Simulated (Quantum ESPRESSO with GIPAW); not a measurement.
# C₄H₄O₂: ¹³C shift tensor and powder pattern

C₄H₄O₂ in the triclinic space group P1̄. GIPAW with PBEsol, as programmed for Quantum ESPRESSO, gave the shielding tensors, after the atoms had been relaxed in the given cell. The plot shows what one of the C sites, C(1), would give in a powder that doesn't spin, from the shielding tensor alone; couplings to other nuclei are left out, and 3.3 ppm of broadening is added. No reference line is used, so all values count from the isotropic shift.

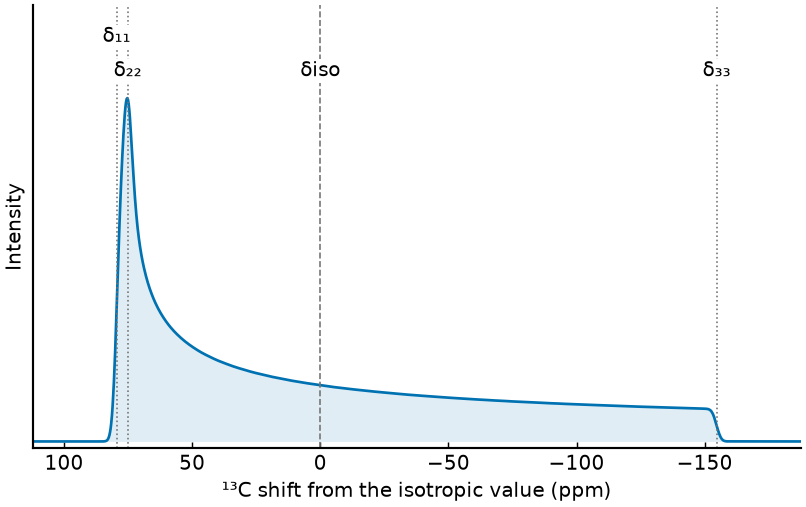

## Questions

1. At which shifts do the tensor's principal values lie?
2. Where would the line stand under fast magic-angle spinning?
3. How large is the span?

## Answers

1. 79.5, 75.2 and −154.7 ppm: the two ends and the peak between them.
2. At zero, their mean.
3. 234.2 ppm.

C(1) has two C at 1.22 to 1.42 Å.

Unless a measurement is named, the values are calculated.

Wall times in the study that this comes from, which may hold more runs than are used here (PBEsol, H2C2O, 20 atoms, k-mesh 4×3×3, cutoff 55 Ry), all on 4 MPI ranks of Arm Neoverse V1, shared host:

| program | run | wall time |
| --- | --- | --- |
| Quantum ESPRESSO | SCF | 100 s |
| Quantum ESPRESSO's gipaw.x | NMR shieldings | 19 min |

Each time is that of one step. Some steps read the files of earlier runs, which need not all be listed here.

[This study's Quantum ESPRESSO runs used a patched development version (8.0dev).]
